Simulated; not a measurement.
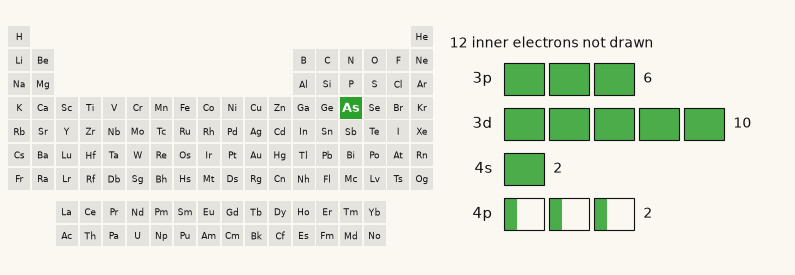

*Left, the place of arsenic in the periodic table; right, the outer shells as the input fills them: a box for each of the 2l + 1 orbitals, shaded by the share of the shell that is filled, with the electron count at the right.*

# Atomic calculation, with input and output: As⁺

System: the arsenic ion As⁺ in the configuration [Ar] 3d10 4s2 4p2 (4p1/2: 2).
Method: Dirac Kohn-Sham, PBE, spin-unpolarised, spherical densities, point nucleus (the in-house radial solver).

**Input file**
```
Z 33
configuration [Ar] 3d10 4s2 4p2
relativity Dirac
functional pbe,pbe
spin unpolarised
j_filling energy
nucleus point
c 137.035999084
```

Energies in input and log are in hartree, lengths in bohr.

Hardware: 1 CPU thread, shared host.

**Output**
```
1s1/2   1   2.0000        -430.90446738
2s1/2   1   2.0000         -54.96733482
2p1/2   1   2.0000         -49.14614864
2p3/2   1   4.0000         -47.80244546
3s1/2   1   2.0000          -7.34350156
3p1/2   1   2.0000          -5.38793440
3p3/2   1   4.0000          -5.20333476
3d3/2   1   4.0000          -1.86112493
3d5/2   1   6.0000          -1.83432534
4s1/2   1   2.0000          -0.85423081
4p1/2   1   2.0000          -0.49528227
4p3/2   1   0.0000          -0.48305432
Etot -2260.6079878927717
Ekin 2311.6712558430963
Encl -5445.879034666405
Eh 957.0430261920712
Exc -83.44323526153445
err 4.013553588295637e-09
it 15
```

**Orbitals**

| orbital | occupation | energy (eV) | ⟨r⟩ (bohr) | outer maximum (bohr) |
| --- | --- | --- | --- | --- |
| 1s | 2 | −11725.5 | 0.04550 | 0.0297 |
| 2s | 2 | −1495.7 | 0.2025 | 0.170 |
| 2p1/2 | 2 | −1337.3 | 0.1747 | 0.134 |
| 2p3/2 | 4 | −1300.8 | 0.1783 | 0.137 |
| 3s | 2 | −199.827 | 0.5981 | 0.522 |
| 3p1/2 | 2 | −146.613 | 0.6099 | 0.515 |
| 3p3/2 | 4 | −141.590 | 0.6205 | 0.524 |
| 3d3/2 | 4 | −50.644 | 0.6747 | 0.475 |
| 3d5/2 | 6 | −49.915 | 0.6794 | 0.478 |
| 4s | 2 | −23.245 | 1.877 | 1.60 |
| 4p1/2 | 2 | −13.477 | 2.292 | 1.88 |
| 4p3/2 | 0 | −13.145 | 2.330 | 1.91 |

**Slater integrals of the outer shells (hartree)**

| integral | value |
| --- | --- |
| F0(4p1/2,4p1/2) | 0.3945 |
| F2(4p1/2,4p1/2) | 0.2053 |
| F0(4p1/2,4s1/2) | 0.4308 |
| G1(4p1/2,4s1/2) | 0.2826 |
| F0(4p1/2,3d5/2) | 0.5155 |
| F2(4p1/2,3d5/2) | 0.1019 |
| G1(4p1/2,3d5/2) | 0.0367 |
| G3(4p1/2,3d5/2) | 0.0321 |

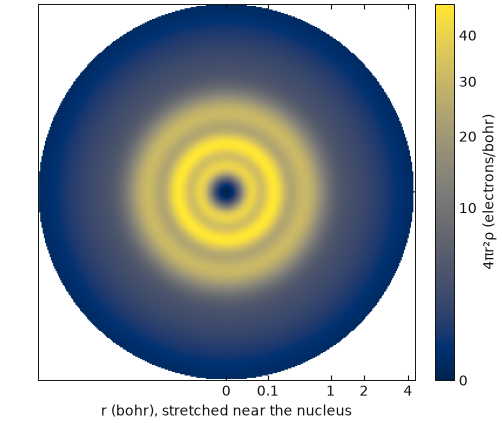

*The radial density 4πr²ρ as a disc about the nucleus, with the radius drawn as r to the power 0.4.*

There are 3 maxima, at r = 0.0318, 0.143 and 0.491 bohr, parted by minima at 0.0670 and 0.311 bohr, inside which lie 2.1 and 11.0 electrons. The configuration has 4 principal shells, so not every shell has a maximum of its own.

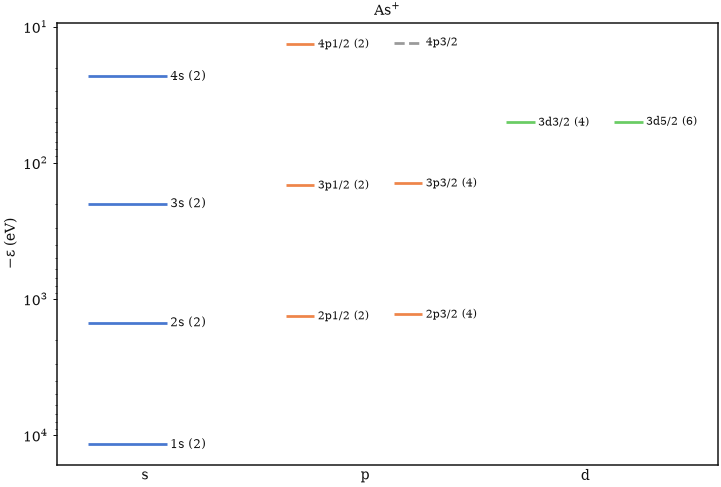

*The occupied levels and a few empty ones, on a logarithmic scale of binding energy, are drawn by angular momentum (occupations in brackets, the lower j at the left of each column, empty levels dashed).*

The highest occupied level is 4p1/2 at −13.5 eV. The highest 6 occupied levels, from the top down, are 4p1/2 (−13.5 eV), 4s (−23.2 eV), 3d5/2 (−49.9 eV), 3d3/2 (−50.6 eV), 3p3/2 (−141.6 eV), 3p1/2 (−146.6 eV). The lowest empty level drawn is 4p3/2 at −13.1 eV. Spin-orbit splittings: 4p 0.333 eV, 3d 0.729 eV, 3p 5.02 eV, 2p 36.6 eV. The measured ionisation energy (NIST) is 18.6 eV; minus the highest level, 13.5 eV, lies 27 % below it, as is usual for a semilocal functional, whose potential decays too fast.

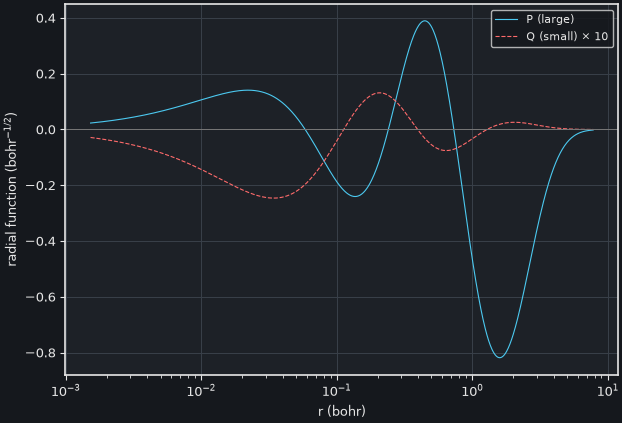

*The large and small radial components of one occupied spinor.*

It is 4s1/2. The spinor has κ = −1: the large component has l = 0 and 3 radial nodes (r = 0.0585, 0.240 and 0.732 bohr), the small one has l = 1. The small component carries 0.0085 % of the norm; ⟨r⟩ = 1.88 bohr and the eigenvalue is −23.2 eV. The nodes of P give n − l − 1 and its extent picks the shell; Q has as many nodes as P for κ < 0 and one more for κ > 0.

**Results in brief**

```tsv
quantity	value
outcome	converged
total energy	−2260.6080 hartree
kinetic energy	2311.6713 hartree
electron–nucleus energy	−5445.8790 hartree
Hartree energy	957.043026 hartree
exchange–correlation energy	−83.443235 hartree
radius at density 0.001 e/bohr³	3.94 bohr
SCF iterations	15
```

Time and hardware: the run behind this took 0.16 s (wall time) on one thread (processor not recorded).
